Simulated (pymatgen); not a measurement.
# X-ray and neutron powder patterns of BaMnO₃

BaMnO₃, hexagonal, space group P6₃mc (No. 186), a = 5.721 Å and c = 4.882 Å (computed by DFT). The two patterns below are simulations from the same structure, for Mo Kα radiation (0.7107 Å) and neutrons of 1.909 Å (without magnetic scattering). The axis d doesn’t depend on the wavelength, so lines of the same planes stand at the same place.

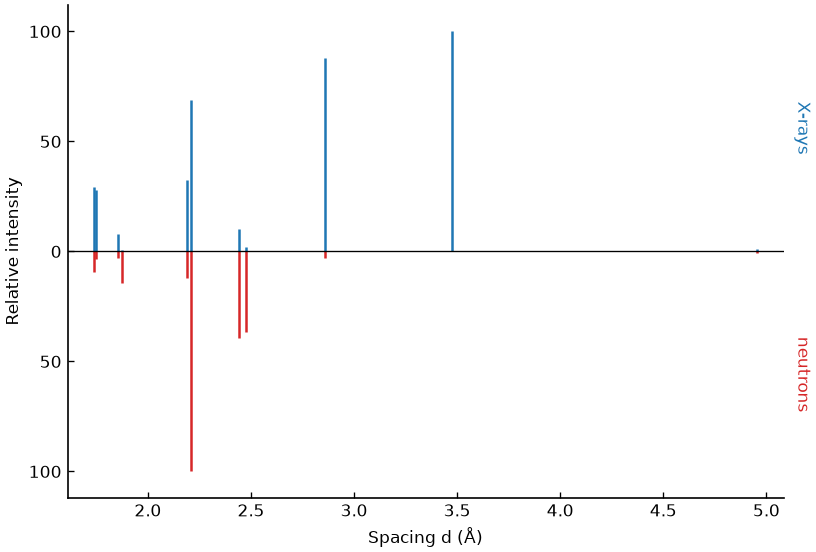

In the range that both cover, (101) (d = 3.478 Å) is the strongest line with X-rays and (201) (d = 2.209 Å) with neutrons. (200) goes from 2 % with X-rays to 37 % with neutrons. (110) goes from 88 % with X-rays to 3 % with neutrons. X-rays scatter from electrons, so Ba with 56 of them outweighs O with 8, and the atoms' scattering falls off towards small d. Neutrons scatter from nuclei, without such a fall-off, and with scattering lengths that have nothing to do with the number of electrons: 5.1 fm for Ba, −3.7 fm for Mn and 5.8 fm for O. The negative sign of Mn means a phase opposite to that of the other nuclei. Both patterns are scaled to their strongest line in the range shown; lines under about 0.5 % are missing.

Run times and hardware (pymatgen, BaMnO3), all on 1 thread of Arm Neoverse V2, shared host:

| run | wall time |
| --- | --- |
| X-ray powder pattern | 1.2 s |
| neutron powder pattern | 1.2 s |
